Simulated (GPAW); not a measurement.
# Near-edge structure at the Ag L₃ edge of LiAg (Pm-3m), part 2 of 2

Aim: the near-edge shape at the Ag L₃ edge of LiAg (Pm-3m), and what the core hole does to it.

GPAW 26.7.0; X-ray absorption from dipole matrix elements to empty bands, plane-wave PAW LDA.

So far. Step 2 (Ground state of the crystal): The mesh shows no gap, so the system is treated as a metal and the core electron is put at the Fermi level (neutral cell). Step 3 (Spectrum without a core hole, Ag atom 1): Main maxima below 30 eV (height): 7.2 eV (1.66), 14.2 eV (1.00) and 21.8 eV (1.30). At an L edge the dipole rule selects empty d and s states; the absorber's d shell is nominally full, so the onset shows only d character mixed into the empty bands.

## Step 5: Spectrum with XCH, Ag atom 1

The holes are 7.1 Å apart. In GPAW the data set carries the hole's charge, so charge=0 means a charged cell and charge=-1 a neutral one. The excited electron is kept in the cell, where it fills the lowest empty states and screens the hole. After the field has converged, empty bands are computed with the density fixed and the dipole matrix elements are summed.

Input file xas.py:

```python
import numpy as np
from ase import Atoms
from ase.parallel import parprint, paropen
from gpaw import GPAW, PW, FermiDirac, Mixer, MixerDif, setup_paths
from gpaw.test import gen
setup_paths.insert(0, '.')
gen('Ag', name='fch2p', xcname='LDA', corehole=(2, 1, 1), write_xml=True)
from gpaw.mpi import world
world.barrier()

atoms = Atoms('Ag9Li9',
    cell=[[0, -6.336, 3.168],
     [3.168, 0, 6.336],
     [-6.336, 3.168, 0]],
    scaled_positions=[[0.72222222, 0.38888889, 0.94444444],
     [0.83333333, 0.83333333, 0.16666667],
     [0.05555556, 0.72222222, 0.61111111],
     [0.27777778, 0.61111111, 0.05555556],
     [0.94444444, 0.27777778, 0.38888889],
     [0.5, 0.5, 0.5],
     [0.16666667, 0.16666667, 0.83333333],
     [0.38888889, 0.05555556, 0.27777778],
     [0.61111111, 0.94444444, 0.72222222],
     [0, 0, 0],
     [0.11111111, 0.44444444, 0.22222222],
     [0.33333333, 0.33333333, 0.66666667],
     [0.55555556, 0.22222222, 0.11111111],
     [0.22222222, 0.88888889, 0.44444444],
     [0.77777778, 0.11111111, 0.55555556],
     [0.44444444, 0.77777778, 0.88888889],
     [0.66666667, 0.66666667, 0.33333333],
     [0.88888889, 0.55555556, 0.77777778]],
    pbc=True)
atoms.calc = calc = GPAW(legacy_gpaw=True, mode=PW(500), xc='LDA', setups={0: 'fch2p'},
    kpts={'size': (4, 4, 4), 'gamma': True}, occupations=FermiDirac(0.1),
    charge=-1, mixer=Mixer(0.1, 5, 50), maxiter=150,
    convergence={'density': 0.0001}, txt='scf.txt')
energy = atoms.get_potential_energy() + calc.get_reference_energy()
ef = calc.get_fermi_level()
out = dict(energy=energy, fermi=ef, forces=atoms.get_forces().tolist())
parprint(f'all-electron energy {energy:.4f} eV, Fermi level {ef:.4f} eV')
ev = np.array([[calc.get_eigenvalues(k, s) for k in range(len(calc.get_ibz_k_points()))] for s in range(calc.get_number_of_spins())])
out['homo'], out['lumo'], out['counts'] = ev[ev < ef].max(), ev[ev > ef].min(), sorted(set((ev < ef).sum((0, 2)).tolist()))
out['filled'] = (ev[:, 0] < ef).sum(1).tolist()

from ase.units import Ha
from gpaw.xas import dipole_matrix_elements
nb = int(calc.get_number_of_electrons() / 2) + 173
top, nb = nb, nb + 8 + nb // 12
nscf = calc.fixed_density(kpts={'size': (4, 4, 4), 'gamma': True}, nbands=nb,
    convergence={'bands': top, 'eigenstates': 1e-5}, maxiter=60, txt='nscf.txt')
cell = atoms.cell.array
ops = [cell.T @ U.T @ np.linalg.inv(cell.T) for U in nscf.wfs.kd.symmetry.op_scc]
E = np.arange(-6, 34, 0.1)
fwhm = np.interp(E, [4, 25], [2.4, 3.5])
Y, X, zero, highest = 0, 0, 1e9, 1e9
for spin in range(nscf.get_number_of_spins()):
    wfs = nscf.wfs
    A = dipole_matrix_elements(wfs.setups[0])
    eps = np.zeros((wfs.kd.nibzkpts, nb))
    d = np.zeros((3, A.shape[1], wfs.kd.nibzkpts, nb), complex)
    for kpt in wfs.kpt_u:
        if kpt.s == spin and 0 in kpt.P_ani:
            eps[kpt.k] = kpt.eps_n * Ha
            d[:, :, kpt.k] = (kpt.weight * wfs.nspins / 2) ** 0.5 * np.inner(A, kpt.P_ani[0])
    world.sum(eps)
    world.sum(d)
    T = np.einsum('amkn,bmkn->abkn', d, d.conj()).real
    T = sum(np.einsum('ai,ijkn,bj->abkn', R, T, R) for R in ops) / len(ops)
    empty = eps > ef
    zero, highest = min(zero, eps[empty].min()), min(highest, eps[:, top - 1].min())
    lines = [(eps, T, empty)] if spin == 0 else lines + [(eps, T, empty)]
for eps, T, empty in lines:
    f = np.einsum('aakn->akn', T).reshape(3, -1)
    x = eps.ravel() - zero
    w = np.interp(x, E, fwhm) / 2.35482
    g = np.exp(-0.5 * ((E[:, None] - x) / w) ** 2) / (w * (2 * np.pi) ** 0.5)
    Y = Y + (f * empty.ravel()) @ g.T
    X = X + (f * ~empty.ravel()) @ g.T
out.update(E=E.round(2).tolist(), xas=Y.tolist(), xes=X.tolist(), zero=zero, valid=highest - zero, nk=len(eps), nb=nb)
for i in range(0, len(E), 10):
    parprint(f'{E[i]:7.2f}', *(f'{v:10.3e}' for v in Y[:, i]))
import json
with paropen('out.json', 'w') as f:
    json.dump(out, f)
```

Launch:

```console
> OMP_NUM_THREADS=1 mpirun -n 4 gpaw python xas.py
```

Numbers of over 12 decimals in the logs are rounded to 6 here.

The program printed:

```text
Input parameters:
  charge: -1
  convergence: {density: 0.0001}
  kpts: {gamma: True,
         size: (4, 4, 4)}
  maxiter: 150
  mixer: {backend: pulay,
          beta: 0.1,
          method: separate,
          nmaxold: 5,
          weight: 50}
  mode: {ecut: 500.0,
         name: pw}
  occupations: {fixmagmom: False,
                name: fermi-dirac,
                width: 0.1}
  setups: {0: fch2p}

Initialize ...

[... PAW data sets ...]

Reference energy: -1298573.361452  # eV

Spin-paired calculation

[... convergence settings ...]
Symmetries present (total): 1
  [... symmetry matrices ...]

64 k-points: 4 x 4 x 4 Monkhorst-Pack grid + [1/8,1/8,1/8]
36 k-points in the irreducible part of the Brillouin zone
       k-points in crystal coordinates                weights
   0:     0.00000000    0.00000000    0.00000000          1/64
   1:     0.00000000    0.00000000    0.25000000          2/64
   2:     0.00000000    0.00000000    0.50000000          1/64
   3:     0.00000000    0.25000000   -0.25000000          2/64
   4:     0.00000000    0.25000000    0.00000000          2/64
   5:     0.00000000    0.25000000    0.25000000          2/64
   6:     0.00000000    0.25000000    0.50000000          2/64
   7:     0.00000000    0.50000000    0.00000000          1/64
   8:     0.00000000    0.50000000    0.25000000          2/64
   9:     0.00000000    0.50000000    0.50000000          1/64
          ...
  35:     0.50000000    0.50000000    0.50000000          1/64

Wave functions: Plane wave expansion
  Cutoff energy: 500.000 eV
  Number of coefficients (min, max): 7248, 7322
  Pulay-stress correction: 0.000000 eV/Ang^3 (de/decut=0.000000)
  Using FFTW library
  Wavefunction extrapolation:
    Improved wavefunction reuse through dual PAW basis

Occupation numbers: Fermi-Dirac:
  width: 0.1000  # eV

Eigensolver
   Davidson(niter=2)

Densities:
  Coarse grid: 40*40*40 grid
  Fine grid: 80*80*80 grid
  Total Charge: 0.000000

Density mixing:
  Method: separate
  Backend: pulay
  Linear mixing parameter: 0.1
  old densities: 5
  Width of damping distribution: 1.1
  Damping of long wavelength oscillations: 50

[... Hamiltonian set-up ...]
Number of atoms: 18
Number of atomic orbitals: 144
Number of bands in calculation: 102
Number of valence electrons: 163
Bands to converge: occupied

... initialized

Initializing position-dependent things.

Density initialized from atomic densities
Creating initial wave functions:
  102 bands from LCAO basis set

                Ag
              Li     LAg
            Li    ALi

         Ag      Ag     Ag
              LAg    Li
           ALi     Li
                 Ag

                     Li

Atomic positions and initial magnetic moments

Positions:
   0 Ag    -4.752000   -1.584000    4.752000    ( 0.0000,  0.0000,  0.0000)
   1 Ag     1.584000   -4.752000    7.920000    ( 0.0000,  0.0000,  0.0000)
   2 Ag    -1.584000    1.584000    4.752000    ( 0.0000,  0.0000,  0.0000)
   3 Ag     1.584000   -1.584000    4.752000    ( 0.0000,  0.0000,  0.0000)
   4 Ag    -1.584000   -4.752000    4.752000    ( 0.0000,  0.0000,  0.0000)
   5 Ag    -1.584000   -1.584000    4.752000    ( 0.0000,  0.0000,  0.0000)
   6 Ag    -4.752000    1.584000    1.584000    ( 0.0000,  0.0000,  0.0000)
[...]
15 Li    -3.168000    0.000000    6.336000    ( 0.0000,  0.0000,  0.0000)
  16 Li     0.000000   -3.168000    6.336000    ( 0.0000,  0.0000,  0.0000)
  17 Li    -3.168000   -3.168000    6.336000    ( 0.0000,  0.0000,  0.0000)

Unit cell:
           periodic     x           y           z      points  spacing
  1. axis:    yes    0.000000   -6.336000    3.168000    40     0.1555
  2. axis:    yes    3.168000    0.000000    6.336000    40     0.1555
  3. axis:    yes   -6.336000    3.168000    0.000000    40     0.1555

  Lengths:   7.083863   7.083863   7.083863
  Angles:  113.578178 113.578178  66.421822

Effective grid spacing dv^(1/3) = 0.1647

iter:   1   -78.723064
iter:   2   -69.641100   -1.30  -1.17
iter:   3   -64.664600   -1.22  -1.35
iter:   4   -64.504642   -2.60  -1.77
iter:   5   -64.329918   -2.78  -1.87
iter:   6   -64.253038   -3.06  -2.20
iter:   7   -64.247775   -3.72  -2.67
iter:   8   -64.238135c  -4.14  -2.88
iter:   9   -64.234535c  -4.29  -3.04
iter:  10   -64.234330c  -6.06  -3.46
iter:  11   -64.234392c  -5.34  -3.50
iter:  12   -64.234130c  -5.64  -3.78
iter:  13   -64.234101c  -6.31  -3.96
iter:  14   -64.234102c  -7.52c -4.31c

Converged after 14 iterations.

Dipole moment: (-0.132999, -0.110629, 0.077480) |e|*Ang

Energy contributions relative to reference atoms: (reference = -1298573.361452)

Kinetic:        -19.117476
Potential:       +7.409166
External:        +0.000000
XC:             -53.900593
Entropy (-ST):   -0.212574
Local:           +1.481089
SIC:             +0.000000
--------------------------
Free energy:    -64.340389
Extrapolated:   -64.234102

Showing only first 2 kpts
 Kpt  Band  Eigenvalues  Occupancy
  0    79      3.54030    1.99998
  0    80      3.54419    1.99998
  0    81      4.62719    1.40080
  0    82      4.66215    1.24474

  1    79      3.25275    2.00000
  1    80      3.75423    1.99986
  1    81      3.98648    1.99859
[...]
Fermi level: 4.71211

No gap
No difference between direct/indirect transitions

Forces in eV/Ang:
  0 Ag   -0.00000    0.00000    0.00000
  1 Ag    0.01143   -0.01973    0.01115
  2 Ag   -0.00609    0.00609   -0.00609
  3 Ag   -0.01973    0.01115   -0.01143
  4 Ag   -0.01115    0.01143   -0.01973
  5 Ag    0.01115   -0.01143    0.01973
  6 Ag    0.01973   -0.01115    0.01143
[...]
15 Li    0.10062    0.09725    0.09770
 16 Li   -0.09770    0.10062    0.09725
 17 Li    0.10085   -0.10085    0.10085
Scalar-relativistic atomic LDA calculation for Ag (Silver, Z=47)
Core hole in 2p state (2p occupation: 5.0)
750 radial gridpoints.
|------------------------------------------------|
|------------------------------------------------|
[... the atom generator's iteration count ...]

Energy contributions:
-------------------------
Kinetic:    +5382.049573
XC:          -139.239123
Potential: -10426.692819
-------------------------
Total:      -5183.882370

state      eigenvalue         ekin         rmax
-----------------------------------------------
1s^2.0 :  -935.706073  1180.107589        0.020
2s^2.0 :  -140.979903   246.562069        0.114
2p^5.0 :  -127.535719   235.527054        0.091
3s^2.0 :   -26.643061    69.777410        0.329
3p^6.0 :   -22.103455    65.181279        0.321
3d^10.0:   -14.891474    59.869649        0.266
4s^2.0 :    -4.104533    18.097505        0.804
4p^6.0 :    -2.742751    15.187674        0.851
4d^10.0:    -0.772646     9.230113        0.978
5s^1.0 :    -0.484124     2.113827        2.260
5p^0.0 :    -0.277542     1.241982        2.830
-----------------------------------------------
(units: Bohr and Hartree)

Generating PAW setup
Kinetic energy of the core from tauc = 5328.867514319916
Cutoffs:
rc(s)=2.430
rc(p)=2.510
rc(d)=2.230
rc(vbar)=2.460
rc(comp)=2.370
rc(nct)=2.510

Kinetic energy of the core states: 5196.508577
Charge: 1.0
Core electrons: 29.0
Valence electrons: 17.0
Pseudo-core charge: 0.052912
Shape function alpha=1.780
Pseudo-electron charge 5.158530
state    eigenvalue         norm
--------------------------------
5s(1) :    -0.484124     1.105036
*s    :     0.515876
4p(6) :    -2.742751     0.077046
5p(0) :    -0.277542     1.013030
4d(10):    -0.772646     0.353831
*d    :     0.227354
--------------------------------

Diagonalizing with gridspacing h=0.050

state   all-electron     PAW
-------------------------------
5s:      -0.484124    -0.484379
4p:      -2.742751    -2.743231
4d:      -0.772646    -0.773501
*f:                   -0.020772
-------------------------------
all-electron energy -1298637.5956 eV, Fermi level 4.7121 eV
[...]
31.00  3.963e-06  3.963e-06  3.963e-06
  32.00  3.751e-06  3.751e-06  3.751e-06
  33.00  3.409e-06  3.409e-06  3.409e-06
```

It took 13 min on 4 MPI ranks of Arm Neoverse V2, shared host; peak memory 1 GiB; 51 min of CPU time.

The Ag L₃ spectrum, Ag atom 1, excited-electron core hole (neutral cell) (energy from the lowest empty level; intensity scaled to a mean of 1 over the first 20 eV):

```csv
E (eV),intensity
-2.0,0.01
-0.5,0.16
1.0,0.43
2.5,0.54
4.0,0.73
5.5,1.27
7.0,1.67
8.5,1.21
10.0,1.00
11.5,0.96
13.0,1.05
14.5,1.09
16.0,0.88
17.5,0.91
19.0,1.28
20.5,1.53
22.0,1.51
23.5,1.44
25.0,1.41
26.5,1.36
28.0,1.33
29.5,1.40
31.0,1.44
```

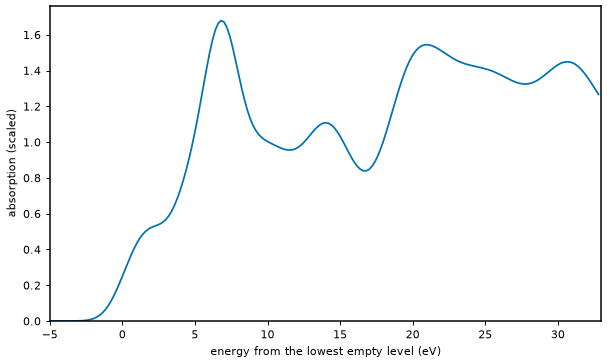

The Ag L₃ edge, Ag atom 1, excited-electron core hole (neutral cell): main maxima at 6.8, 14.0 and 21.0 eV.

Main maxima below 30 eV (height): 6.8 eV (1.68), 14.0 eV (1.11) and 21.0 eV (1.54). 

## Step 6: What the core hole does

Both curves are counted from their own zero, so only the shift of weight within the empty states shows.

```csv
E (eV),no hole,XCH
-2.0,0.02,0.01
-1.0,0.12,0.08
0.0,0.42,0.25
1.0,0.71,0.43
2.0,0.74,0.52
3.0,0.72,0.57
4.0,0.79,0.73
5.0,0.98,1.06
6.0,1.35,1.49
7.0,1.65,1.67
8.0,1.54,1.38
9.0,1.26,1.09
10.0,1.12,1.00
11.0,1.04,0.96
12.0,0.96,0.97
13.0,0.94,1.05
14.0,0.99,1.11
15.0,0.96,1.03
16.0,0.82,0.88
17.0,0.74,0.85
18.0,0.82,1.01
19.0,1.01,1.28
20.0,1.19,1.49
21.0,1.28,1.54
22.0,1.30,1.51
23.0,1.28,1.46
24.0,1.25,1.43
25.0,1.23,1.41
26.0,1.22,1.38
27.0,1.19,1.34
28.0,1.16,1.33
29.0,1.16,1.37
30.0,1.22,1.43
31.0,1.29,1.44
32.0,1.29,1.37
```

With each curve scaled to its own mean, the area from −2 to 6 eV with the hole is 4.4 against 5.1, and the centre of weight from −1 to 20 eV moves by +0.7 eV (first and strongest maxima below 20 eV: 7.2 eV (1.66) and 14.2 eV (1.00) without the hole, 6.8 eV (1.68) and 14.0 eV (1.11) with it): the near-edge weight falls against the higher-lying part.

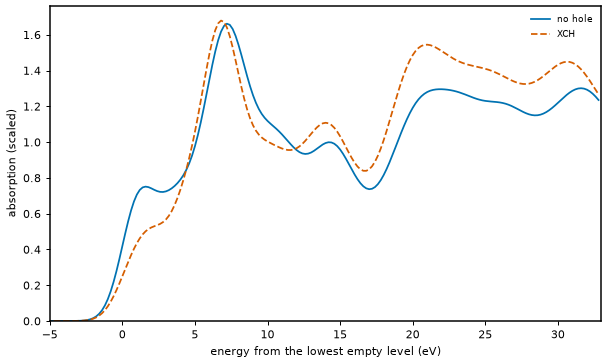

The Ag L₃ edge with and without the core hole, each from its own zero; the highest intensity below 24 eV lies at 6.8 eV with the hole.

## Step 7: Outcome

| Quantity | Value |
| --- | --- |
| absorber and edge | Ag L₃, atom 1 of the ground-state input (counted from 1) |
| surroundings | 8 Li at 2.74 Å and 6 Ag at 3.17 Å (cube and octahedron, as in bcc, site symmetry m-3m) |
| highest intensity below 24 eV | 6.8 eV above the zero, height 1.68 |

What this shows: The Ag L₃ edge of atom 1, with 8 Li at 2.74 Å and 6 Ag at 3.17 Å (cube and octahedron, as in bcc, site symmetry m-3m), has its highest intensity of the first 24 eV at 6.8 eV above the zero, 1.7 times the mean level of the first 20 eV (Gaussian full width 2.4 eV up to 4 eV, rising linearly to 3.5 eV at 25 eV). With each curve scaled to its own mean, the area from −2 to 6 eV with the hole is 4.4 against 5.1, and the centre of weight from −1 to 20 eV moves by +0.7 eV (first and strongest maxima below 20 eV: 7.2 eV (1.66) and 14.2 eV (1.00) without the hole, 6.8 eV (1.68) and 14.0 eV (1.11) with it): the near-edge weight falls against the higher-lying part. Only the L₃ part is meant: spin–orbit coupling of the core level isn't computed and the L₂ copy isn't added. The script folds with a Gaussian, whereas the core hole's own line is a Lorentzian, so the onset is too steep and the first peak too high. Lifetime broadening is put in by hand, and intensities beyond about 20 eV depend on it and on the partial waves. The structure is a published determination, not relaxed.

[Banner, clock and machine lines of the logs are left out without a mark of their own.]

[Logs are printed without paths, hosts, clocks, repeated set-up lines and the standing remarks that a program may print on its own settings, such as how far it seeks lower states.]

[Hosts, paths, dates, database ids (printed as entryN), source tags and the programs' standing remarks are cut or masked in the printed files.]

[Lists of maxima count a maximum above −3 eV only where it reaches 4 % of the highest in the window and stands out from its surroundings by 2 % of it (1.5 % where it reaches 55 %); shoulders and weaker maxima are passed over, and of the rest the first, up to two pre-edge ones and the few strongest are named.]
